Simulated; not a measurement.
# From PBE to G0W0: SnS (puckered monolayer (GeS type))

Aim: the quasiparticle gap of SnS (puckered monolayer (GeS type)), starting from PBE.

Method: PBE, then G0W0 on it, plane waves, PAW.

**What was measured.**

- Gap 1.95 eV: optical gap from PL emission peak; micro-photoluminescence, 543 nm excitation; 300 K; monolayer (liquid-exfoliated sheets drop-cast on SiO2) on SiO2 (“Liquid Phase Isolation of SnS Monolayers with Enhanced Optoelectronic Properties”, 2022, pmc:9951343).

### 1. The structure

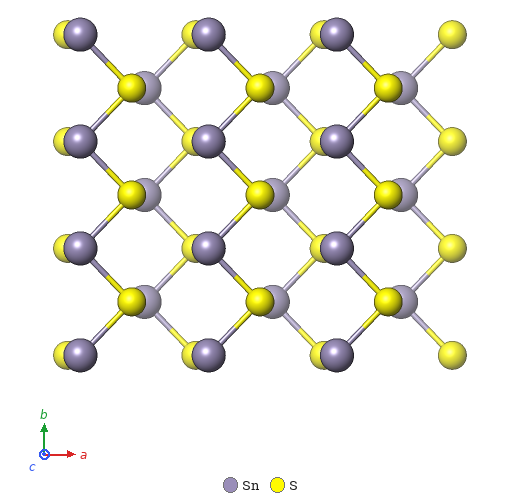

The starting structure, seen from above (tin purple, sulfur yellow). 3×3×1 cells are drawn. Some periodic images of atoms are drawn too.

The cell holds 4 atoms: 2 Sn and 2 S. Cell: a = 4.371 Å, b = 3.642 Å, c = 32.100 Å, α = 90.0°, β = 90.0°, γ = 90.0°. Vacuum lies along c.

The start is a generated structure, not a measured one. The Coulomb interaction is cut off across the vacuum.

### 2. Relaxing the structure

Gaps follow bond lengths, so the structure is brought to rest first.

This step: DFT, PBE, plane waves, PAW; PAW set soft_1.

File input.yaml:

```yaml
crystal:
  lattice:
    - [4.37095386, 0.0, 0.0]
    - [0.0, 3.64246155, 0.0]
    - [0.0, 0.0, 32.1]
  atoms:
    - { symbol: Sn, position: [0.1, 0.0, 0.5378241075] }
    - { symbol: S, position: [0.5, 0.5, 0.5317722503] }
    - { symbol: Sn, position: [0.6, 0.5, 0.4621758925] }
    - { symbol: S, position: [0.0, 0.0, 0.4682277497] }
  periodic: [true, true, false]
kpoints:
  mp_grid: { grid: [6, 6, 1] }
hamiltonian:
  xc: pbe
  pseudopotentials: { kind: paw, paw: { folder: soft_1 } }
scf:
  occupations: { method: fermi_dirac, width: 0.02 }
relax:
  f_tol: 0.01
  max_steps: 100
  cell: {}
```

Run with:

```
> dft run input.yaml --threads 3 --pin off --max-ram 92160MiB --backend cuda --events-out ev --progress --plain --runs-dir out --devices 1 --max-vram 13GiB
```

Numbers of over 12 decimals in the logs are rounded to 6 here.

What it wrote:

```text
GPUs: using 1 of 1 available (devices: 1).
Engine: dft, x86_64-unknown-linux-gnu
Pseudopotentials: kind: paw
Pseudopotential: Sn, paw, valence charge 14, recommended cutoff 420 eV (normal), soft_1/Sn.paw
Pseudopotential: S, paw, valence charge 6, recommended cutoff 420 eV (normal), soft_1/S.paw
Functional definition: PBE
  parameter kappa = 0.804
  parameter beta = 0.066725
  exchange = pbe_x(kappa = kappa, mu = beta*pi^2/3)
  correlation = pbe_c(beta = beta)
device memory: the entry about to start is reckoned to put 2.6 GiB on a device that reports 66.5 GiB free (of which the cap on the GPU budget leaves the run 13.0 GiB)
GPU FFT provider: cuFFT
GPU libraries: cuBLAS 13.8.2, cuFFT 12.4.0, cuSOLVER 12.3.4
Crystal: 4 atoms, lattice volume = 511.065 Å³
Basis set: ecut = 420 eV, 10005 PW (Γ), exchange–correlation on 60×50×432 points (8 copies of the dense FFT grid, shifted against one another)
Bands: 24, of which v1, the nominal top of the filled ones, is band 20 counted from 1 (19 counted from 0)
Symmetry: 4 space group operations
Space group: Pmn21 (ITA 31), of the structure as read, at distance tolerance 8.0e-5 Å
k-points: 16 of 36 (time reversal used)
Non-local potential: Sn, projectors of the file, l = 0: 2, l = 1: 2, l = 2: 2, l = 3: 1
Non-local potential: S, projectors of the file, l = 0: 2, l = 1: 2, l = 2: 1
PAW form: soft (Blöchl's): semilocal exchange-correlation on the pseudo side does not see the compensation charge
PAW one-centre angular grid: Sn, 590 points (default); XC on 64 Gauss nodes
PAW one-centre angular grid: S, 110 points (default); XC on 64 Gauss nodes
Initial density: superposition of atomic densities (neutral atoms: chi_scale 0, normalization atom)
Initial wavefunctions: pseudopotential atomic-orbital guess
GPU buffer pool allocated for 162000 grid points (all kernels)
GPU transforms: local potential and band sums: pruned to the plane-wave sphere, on 30×25×216
Functional: x = pbe(κ = 0.804, μ = 0.219515), c = pbe(β = 0.066725)
SCF iter   1: F=—  HF=-13853.514357 eV  |F-HF|=—  |Δ(HF+E_count)|=         —  Δρ=1.63e-2  dr2=2.20e0  ethr=3.10e-3  ⟨swp⟩=16.8  Hψ=3448  notcnv=0
preconditioner: auto → Resta (q_TF=auto, 1.784 Å⁻¹)  ε∞=1.4  [insulator: Δε(μ)=1.542 eV  Ē_g=16.601 eV  σ=0.020 eV  W_gap=1.00  n_scr=50 (ndim 8)  ℏωp=10.4 eV  f_vac=0.774  D(μ)=0.00/eV (n_scr^D=0)  ε∞_Penn≈1.4  vacuum switching on, ρ_ref=2.0e-2 e/Å³]
SCF iter   2: F=—  HF=-13852.887052 eV  |F-HF|=—  |Δ(HF+E_count)|=   6.27e-1  Δρ=6.45e-3  dr2=1.83e-1  ethr=3.10e-3  ⟨swp⟩=4.0  Hψ=913  notcnv=0
SCF iter   3: F=—  HF=-13852.865257 eV  |F-HF|=—  |Δ(HF+E_count)|=   2.18e-2  Δρ=2.96e-3  dr2=3.36e-2  ethr=4.58e-4  ⟨swp⟩=4.2  Hψ=989  notcnv=0
SCF iter   4: F=—  HF=-13852.865735 eV  |F-HF|=—  |Δ(HF+E_count)|=   4.78e-4  Δρ=7.30e-4  dr2=4.17e-3  ethr=8.40e-5  ⟨swp⟩=4.0  Hψ=925  notcnv=0
SCF iter   5: F=—  HF=-13852.865281 eV  |F-HF|=—  |Δ(HF+E_count)|=   4.55e-4  Δρ=1.45e-4  dr2=7.74e-5  ethr=1.04e-5  ⟨swp⟩=3.3  Hψ=899  notcnv=0
SCF iter   6: F=—  HF=-13852.865512 eV  |F-HF|=—  |Δ(HF+E_count)|=   2.32e-4  Δρ=5.40e-5  dr2=9.36e-6  ethr=1.94e-7  ⟨swp⟩=3.1  Hψ=930  notcnv=0
SCF iter   7: F=—  HF=-13852.865520 eV  |F-HF|=—  |Δ(HF+E_count)|=   7.77e-6  Δρ=9.48e-6  dr2=5.91e-7  ethr=2.34e-8  ⟨swp⟩=3.3  Hψ=838  notcnv=0
SCF iter   8: F=-13852.865520 eV  HF=-13852.865520 eV  |F-HF|=3.38e-9  |Δ(HF+E_count)|=   2.03e-7  Δρ=2.06e-6  dr2=2.42e-8  ethr=2.50e-10  ⟨swp⟩=8.2  Hψ=2177  notcnv=0
SCF 1 converged in 8 iterations: F = -13852.865520 eV  dr2 = 2.42e-8
  greatest PAW one-centre occupation: 0.992 electrons in one spin orbital (limit 2), on the Sn atom at site 2 (counted from 0), in its partial waves of l = 2
relax step   1: F+E_penalty+E_count = -13852.86552038 eV  Δ(F+E_penalty+E_count) = +0.000e0 eV  max|allowed force component| = 4.036e0 eV/Å  Δτ_max = 0.0000 Å  P = +8.504 N/m  Ω = 511.065 Å³  fix = [c, alpha, beta]  reactions: c +0.000 N/m  (8 SCF iters, dr2 threshold 1.00e-7 eV, accepted)
[... from here on, the SCF cycles and remarks between the steps are left out ...]
relax step   2: F+E_penalty+E_count = -13854.16068749 eV  Δ(F+E_penalty+E_count) = -1.295e0 eV  max|allowed force component| = 6.838e-1 eV/Å  Δτ_max = 0.1948 Å  P = +2.810 N/m  Ω = 532.734 Å³  energy of the carried Pulay correction = -5.039e-4 eV  fix = [c, alpha, beta]  reactions: c +0.000 N/m  (7 SCF iters, dr2 threshold 4.00e-7 eV, accepted)
relax step   3: F+E_penalty+E_count = -13854.30993107 eV  Δ(F+E_penalty+E_count) = -1.492e-1 eV  max|allowed force component| = 2.595e-1 eV/Å  Δτ_max = 0.0439 Å  P = +0.782 N/m  Ω = 558.189 Å³  energy of the carried Pulay correction = -1.070e-3 eV  fix = [c, alpha, beta]  reactions: c +0.000 N/m  (6 SCF iters, dr2 threshold 4.00e-7 eV, accepted)
relax step   4: F+E_penalty+E_count = -13854.34535657 eV  Δ(F+E_penalty+E_count) = -3.543e-2 eV  max|allowed force component| = 4.763e-2 eV/Å  Δτ_max = 0.0425 Å  P = -0.003 N/m  Ω = 573.682 Å³  energy of the carried Pulay correction = -1.401e-3 eV  fix = [c, alpha, beta]  reactions: c -0.000 N/m  (6 SCF iters, dr2 threshold 4.00e-7 eV, accepted)
relax step   5: F+E_penalty+E_count = -13854.35202003 eV  Δ(F+E_penalty+E_count) = -6.663e-3 eV  max|allowed force component| = 2.518e-2 eV/Å  Δτ_max = 0.0139 Å  P = +0.041 N/m  Ω = 568.726 Å³  energy of the carried Pulay correction = -1.296e-3 eV  fix = [c, alpha, beta]  reactions: c +0.000 N/m  (6 SCF iters, dr2 threshold 1.42e-7 eV, accepted)
relax step   6: F+E_penalty+E_count = -13854.35329361 eV  Δ(F+E_penalty+E_count) = -1.274e-3 eV  max|allowed force component| = 1.483e-2 eV/Å  Δτ_max = 0.0148 Å  P = +0.122 N/m  Ω = 564.384 Å³  energy of the carried Pulay correction = -1.204e-3 eV  fix = [c, alpha, beta]  reactions: c +0.000 N/m  (6 SCF iters, dr2 threshold 3.96e-8 eV, accepted)
relax step   7: F+E_penalty+E_count = -13854.35422924 eV  Δ(F+E_penalty+E_count) = -9.356e-4 eV  max|allowed force component| = 9.515e-3 eV/Å  Δτ_max = 0.0138 Å  P = -0.059 N/m  Ω = 565.317 Å³  energy of the carried Pulay correction = -1.224e-3 eV  fix = [c, alpha, beta]  reactions: c -0.000 N/m  (6 SCF iters, dr2 threshold 6.13e-8 eV, accepted)
relax step   8: F+E_penalty+E_count = -13854.35420919 eV  Δ(F+E_penalty+E_count) = +2.005e-5 eV  max|allowed force component| = 2.065e-2 eV/Å  Δτ_max = 0.0097 Å  P = +0.055 N/m  Ω = 563.738 Å³  energy of the carried Pulay correction = -1.190e-3 eV  fix = [c, alpha, beta]  (6 SCF iters, dr2 threshold 1.35e-8 eV, rejected (line search))
relax step   9: F+E_penalty+E_count = -13854.35437699 eV  Δ(F+E_penalty+E_count) = -1.478e-4 eV  max|allowed force component| = 2.070e-3 eV/Å  Δτ_max = 0.0009 Å  P = -0.006 N/m  Ω = 564.341 Å³  energy of the carried Pulay correction = -1.203e-3 eV  fix = [c, alpha, beta]  reactions: c -0.000 N/m  (8 SCF iters, accepted)
relax step  10: F+E_penalty+E_count = -13854.35621610 eV  Δ(F+E_penalty+E_count) = -1.839e-3 eV  max|allowed force component| = 1.924e-3 eV/Å  Δτ_max = 0.0000 Å  P = +0.007 N/m  Ω = 564.341 Å³  fix = [c, alpha, beta]  reactions: c -0.000 N/m  stress off target by 3.04e-2 N/m on what of the cell is left free  SCF on the basis re-selected at this cell (its energy is not comparable with the rows above)  (7 SCF iters)
basis re-selected at this cell: Δ(F+E_penalty+E_count) = -1.839e-3 eV, ΔP = +0.013 N/m vs the last step (what re-selecting the basis moved, of the pressure what is left beyond the Pulay correction that the steps carried, after the strain that the cell walked since its last selection, with what the two solves' SCF thresholds leave and, on support functions, any second-order correction that the steps lacked; it is no measure of the basis error at this ecutwfc). The dense FFT grid was sized anew with the basis: this SCF ran on 30×30×216 points, the steps before it on 30×25×216, so part of this shift can come from that change (see relax.cell in the input reference). [rest of the remark cut]
SCF converged after 7 iterations
Free energy (F): -13854.356216 eV
Harris-Foulkes:  -13854.356216 eV  (|F-HF|=4.93e-9)
Internal energy: -13854.356216 eV  (E = F + TS)
E sigma→0 (E₀):  -13854.356216 eV
Fermi energy:    -3.845618 eV
--- Per-component energies (eV) ---
  E_band       = -703.324772
  E_kinetic    = 541.343505
  E_local      = -55084.383651  (includes V_loc(G=0)·N_el)
  E_nonlocal   = 359.196111
  E_hartree    = 27232.796081
  E_xc         = -427.901011
  E_vxc        = -323.110117  (∫ρ·V_xc dr)
  E_paw        = -9953.096828  (= ΣΔE_a)
  E_vpaw       = -661.963697  (= ΣTr[D̂ρ^β])
  E_aug_tail   = 0.000590  (compensation charges beyond the density's cutoff)
  E_ewald      = 23477.688985
  E_smearing   = -0.000000  (= −TS)
  E_closure    = 0.000000  (closes the sum)
  Σ components = -13854.356216   (vs F -13854.356216, Δ=0.00e0)
--- Forces (eV/Å), atoms counted from 1 ---
  atom   1  Sn     0.00039488    -0.00000000    -0.00179487
  atom   2  S     -0.00039506     0.00000000     0.00192438
  atom   3  Sn     0.00039488    -0.00000000     0.00179487
  atom   4  S     -0.00039506     0.00000000    -0.00192438
  max |Σ_I F_I| component: 3.59e-7 eV/Å
--- 2D stress c σ (N/m, compression-positive) ---
       -0.016588      -0.000000      -0.000000
       -0.000000       0.030402       0.000000
       -0.000000       0.000000      -0.000000
  P = ½ c Tr σ = 0.0069 N/m
--- Band table (eV; the first three rows and the last of 16) ---
  k-point 0: bands = [... 16 lower, -7.5985, -6.3414, -6.3229, -4.8023, -2.9245, -1.2383 (-1.2383°), -0.8424, -0.5460]
  k-point 1: bands = [... 16 lower, -7.3658, -6.3222, -5.8136, -4.9502, -2.7045, -1.5023 (-1.5023°), -0.9236, -0.8581]
  k-point 2: bands = [... 16 lower, -6.8550, -6.2534, -5.3144, -5.0771, -2.9158, -2.0623, -1.7567, -1.5890]
  k-point 15: bands = [... 16 lower, -7.8352, -7.8352, -6.0972, -6.0972, -1.0133, -1.0133, -0.1392, -0.1392]
  ° read free of the cell's end (the report's vacuum.weakly_bound_levels)
--- Relaxed structure (9 steps of the walk, 8 accepted, 1 SCFs on fresh bases) ---
  F+E_penalty+E_count = -13854.35621610 eV   max|allowed force component| = 1.924e-3 eV/Å   (the final SCF, on the basis selected at the relaxed cell)
  cell:  # Å, volume = 564.3406 Å³
    - [4.320451, -2.5621846909968902e-17, 0]
    - [-2.135153909164075e-17, 4.069183, 0]
    - [0, 0, 32.1]
  atoms:
    - { symbol: Sn, position: [0.090828, 6.109956099784901e-19, 0.544473] }
    - { symbol: S, position: [0.509172, 0.5, 0.535554] }
    - { symbol: Sn, position: [0.590828, 0.5, 0.455527] }
    - { symbol: S, position: [0.00917227, -6.109956099784885e-19, 0.464446] }
```

It took 16 s on 1 × NVIDIA H100 80GB HBM3 (shared by 6 runs) with 3 threads of AMD EPYC 7R13 (Zen 3), shared host; peak memory 1.1 GiB; 16 s of CPU time.

Step by step:

```
step  energy less that of the first step (eV)  largest force component (eV/Å)  volume (Å³)
   1                                   0.0000                          4.0362       511.07
   2                                  -1.2952                          0.6838       532.73
   3                                  -1.4444                          0.2595       558.19
   4                                  -1.4798                          0.0476       573.68
   5                                  -1.4865                          0.0252       568.73
   6                                  -1.4878                          0.0148       564.38
   7                                  -1.4887                          0.0095       565.32
   8                                  -1.4887                          0.0207       563.74
   9                                  -1.4889                          0.0021       564.34
 10*                                  -1.4907                          0.0019       564.34
```

Relaxation steps marked * repeat the geometry before them on a plane-wave basis chosen anew for their cell, so energy and pressure can jump there. Relaxation step 8 was tried and not accepted.

The run keeps the 4 symmetry operations that it works with, so distortions that break them were not tested.

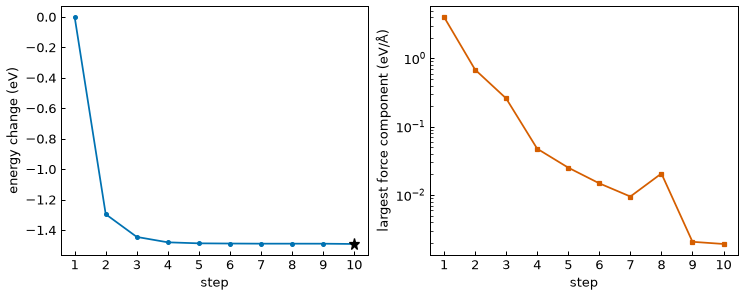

Energy and largest force along the relaxation. Stars mark steps on a basis chosen anew.

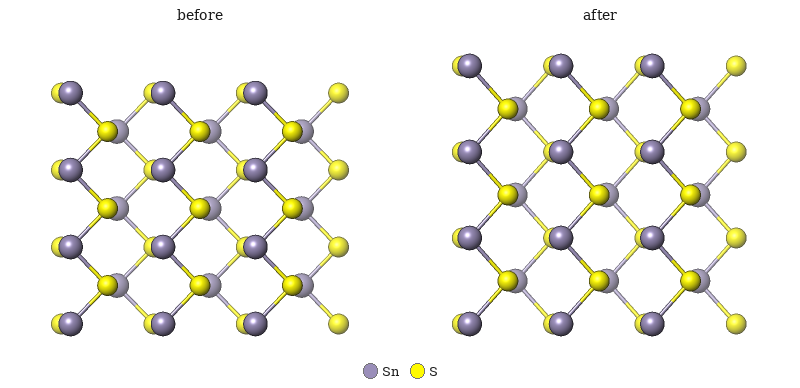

The structure before and after the relaxation, drawn at the same scale.

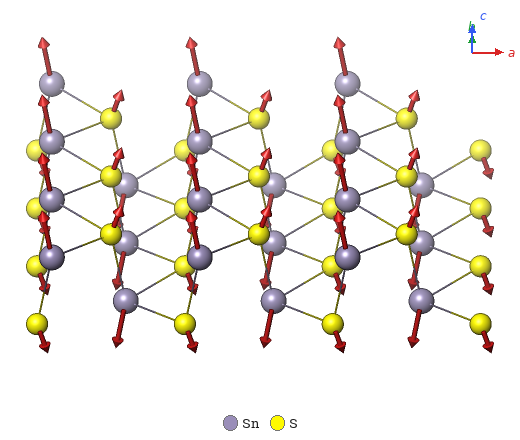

Displacements in the relaxation, exaggerated, measured against the changing cell; the longest in the cell stands for 0.22 Å. 3×3×1 cells are drawn. Some periodic images of atoms are drawn too.

```
cell as run  before  after   change
      a (Å)   4.371  4.320   -1.2 %
      b (Å)   3.642  4.069  +11.7 %
```

The atoms that moved most (Å, along periodic axes as changes of fractional coordinates times the final cell, across vacuum about the mean position):

```
atom      dx     dy      dz  length
 Sn3  -0.040  0.000  -0.213   0.217
 Sn1  -0.040  0.000   0.213   0.217
  S2   0.040  0.000   0.121   0.128
  S4   0.040  0.000  -0.121   0.128
```

Final coordinates:

```xyz
4
Lattice="4.3205 0.0000 0.0000 0.0000 4.0692 0.0000 0.0000 0.0000 32.1000" Properties=species:S:1:pos:R:3
Sn    0.3924    0.0000   17.4776
S     2.1999    2.0346   17.1913
Sn    2.5526    2.0346   14.6224
S     0.0396    0.0000   14.9087
```

### 3. Bands along the symmetry lines

Levels along a band path, at the cheap level, show where the edges lie and whether the meshes to come will hold them.

The cell differs from the one that the last finished run ended in (c 32.100 → 28.900 Å).

File input.yaml:

```yaml
crystal:
  lattice:
    - [4.3204508104, 0.0, 0.0]
    - [0.0, 4.0691825587, 0.0]
    - [0.0, 0.0, 28.9]
  atoms:
    - { symbol: Sn, position: [0.0908277347, 0.0, 0.5493974955] }
    - { symbol: S, position: [0.5091722653, 0.5, 0.5394904104] }
    - { symbol: Sn, position: [0.5908277347, 0.5, 0.4506025045] }
    - { symbol: S, position: [0.0091722653, 0.0, 0.4605095896] }
  periodic: [true, true, false]
kpoints:
  mp_grid: { grid: [4, 6, 1] }
  band_path:
    path: [[0, 0, 0], [0.5, 0, 0], [0.5, 0.5, 0], [0, 0.5, 0], [0, 0, 0]]
    npoints: 10
hamiltonian:
  xc: pbe
  pseudopotentials: { kind: paw, paw: { folder: soft_1 } }
scf:
  occupations: { method: fermi_dirac, width: 0.02 }
  n_extra_bands: 5
output:
  eigenvalues: true
  forces: true
  stress: true
  write_density: true
  write_potential: true
  elf: true
  volumetric_format: npy
```

What it wrote:

```text
[...]
GPUs: using 1 of 1 available (devices: 1).
[...]
GPU FFT provider: cuFFT
GPU libraries: cuBLAS 13.8.2, cuFFT 12.4.0, cuSOLVER 12.3.4
Crystal: 4 atoms, lattice volume = 508.082 Å³
Basis set: ecut = 420 eV, 9895 PW (Γ), exchange–correlation on 60×60×400 points (8 copies of the dense FFT grid, shifted against one another)
Bands: 25, of which v1, the nominal top of the filled ones, is band 20 counted from 1 (19 counted from 0)
Symmetry: 4 space group operations
[...]
k-points: 12 of 24 (time reversal used)
[...]
GPU buffer pool allocated for 180000 grid points (all kernels)
[...]
SCF iter   1: F=—  HF=-13855.239277 eV  |F-HF|=—  |Δ(HF+E_count)|=         —  Δρ=1.67e-2  dr2=3.22e0  ethr=3.10e-3  ⟨swp⟩=17.4  Hψ=2589  notcnv=0
[...]
SCF iter   9: F=-13854.363146 eV  HF=-13854.363146 eV  |F-HF|=2.80e-9  |Δ(HF+E_count)|=   9.80e-8  Δρ=1.06e-6  dr2=5.96e-9  ethr=2.50e-10  ⟨swp⟩=26.1  Hψ=3367  notcnv=0
SCF 1 converged in 9 iterations: F = -13854.363146 eV  dr2 = 5.96e-9
[...]
NSCF: frozen V_eff on 41 k-points
SCF converged after 9 iterations
Free energy (F): -13854.363146 eV
[...]
Internal energy: -13854.363146 eV  (E = F + TS)
E sigma→0 (E₀):  -13854.363146 eV
Fermi energy:    -3.871749 eV
[...]
--- Forces (eV/Å), atoms counted from 1 ---
  atom   1  Sn    -0.00638104    -0.00000000    -0.00557285
  atom   2  S      0.00639356     0.00000000     0.00846157
  atom   3  Sn    -0.00638104    -0.00000000     0.00557285
  atom   4  S      0.00639356     0.00000000    -0.00846157
  max |Σ_I F_I| component: 2.50e-5 eV/Å
--- 2D stress c σ (N/m, compression-positive) ---
       -0.076716      -0.000000      -0.000000
       -0.000000       0.011666       0.000000
        0.000000       0.000000       0.000000
  P = ½ c Tr σ = -0.0325 N/m
--- Band table (eV; the first three rows and the last of 12) ---
  k-point 0: bands = [... 16 lower, -7.5986, -6.3421, -6.3236, -4.8028, -2.9235, -1.2378 (-1.2377°), -0.8414 (-0.8420°), -0.5446, ... 1 higher]
  k-point 1: bands = [... 16 lower, -7.3658, -6.3231, -5.8139, -4.9505, -2.7035, -1.5012 (-1.5012°), -0.9226 (-0.9226°), -0.8577, ... 1 higher]
  k-point 2: bands = [... 16 lower, -6.8552, -6.2544, -5.3143, -5.0771, -2.9147, -2.0613, -1.7551, -1.5885, ... 1 higher]
  k-point 11: bands = [... 16 lower, -7.8354, -7.8354, -6.0972, -6.0972, -1.0127, -1.0127, -0.1391, -0.1391, ... 1 higher]
  ° read free of the cell's end (the report's vacuum.weakly_bound_levels)
```

The job ended after 5.4 s (1 × NVIDIA H100 80GB HBM3 (shared by 6 runs) with 3 threads; peak memory 1.1 GiB).

Numbers from this step:

```yaml
filled_bands: 20
gap: 1.489 eV
valence_top_at: k = (0.400, 0.000, 0.000)
conduction_bottom_at: k = (0.000, 0.400, 0.000)
least_direct_gap: 1.619 eV
cell_height: 28.90 Å
thickness_between_outer_atoms: 2.855 Å
ionisation_potential_top_face: 4.642 eV
electron_affinity_top_face: 3.153 eV
```

The gap is indirect, with the least direct gap 0.13 eV higher.

Electronic bands along the path, in eV, zero at the top of the highest nominally filled band:

```
point  band 17  band 18  band 19  band 20  band 21  band 22  band 23  band 24
    Γ    -2.96    -1.70    -1.68    -0.16     1.72     3.40     3.80     4.10
    X    -1.84    -1.84    -0.30    -0.30     1.95     1.95     3.09     3.09
    S    -3.19    -3.19    -1.45    -1.45     3.63     3.63     4.50     4.50
    Y    -1.84    -1.84    -0.53    -0.53     1.78     1.78     2.80     2.80
    Γ    -2.96    -1.70    -1.68    -0.16     1.72     3.40     3.80     4.10
```

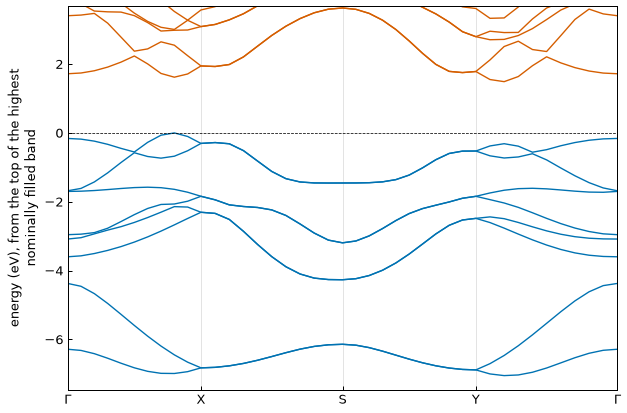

Electronic bands along the path; lines of filled and empty bands in two colours.

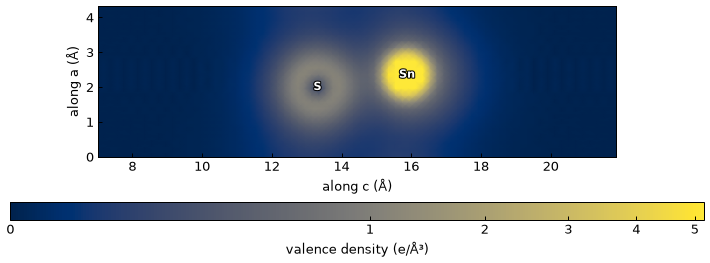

Valence density in the ca plane at fractional y = 0.000, with atoms of Sn and S within 0.2 Å of it. It is the smooth field of the valence electrons, not physical close to the nuclei. The map starts off the cell's origin, so that atoms lie inside it. The colour scale is stretched toward low values. The far vacuum is left out of the map.

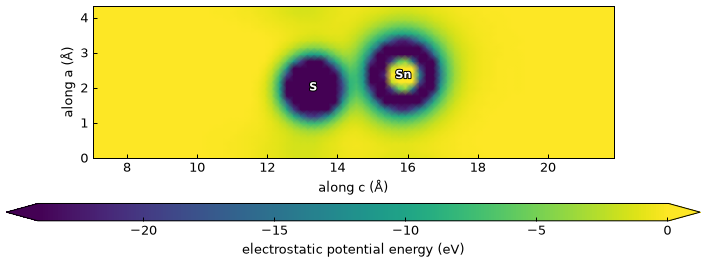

Electrostatic potential energy in the ca plane at fractional y = 0.000, with atoms of Sn and S within 0.2 Å of it. With pseudopotentials it is smooth inside the atoms' cores, unlike the true potential. The map starts off the cell's origin, so that atoms lie inside it. The far vacuum is left out of the map.

(Continued in part 2 of 2.)

[Paths, hosts, dates, memory and timing lines, banners, echoed tables and standing remarks are left out of the program output.]

[Logs are printed without paths, hosts, clocks, repeated set-up lines and the standing remarks that a program may print on its own settings, such as how far it seeks lower states.]

[Runs of the session that timed out or met a known fault of the program may be left out.]

[Cells called generated may have been cut or substituted from an entry of the Crystallography Open Database or the Materials Project.]

[Hosts, paths, dates, database ids (printed as entryN), source tags and the programs' standing remarks are cut or masked in the printed files.]
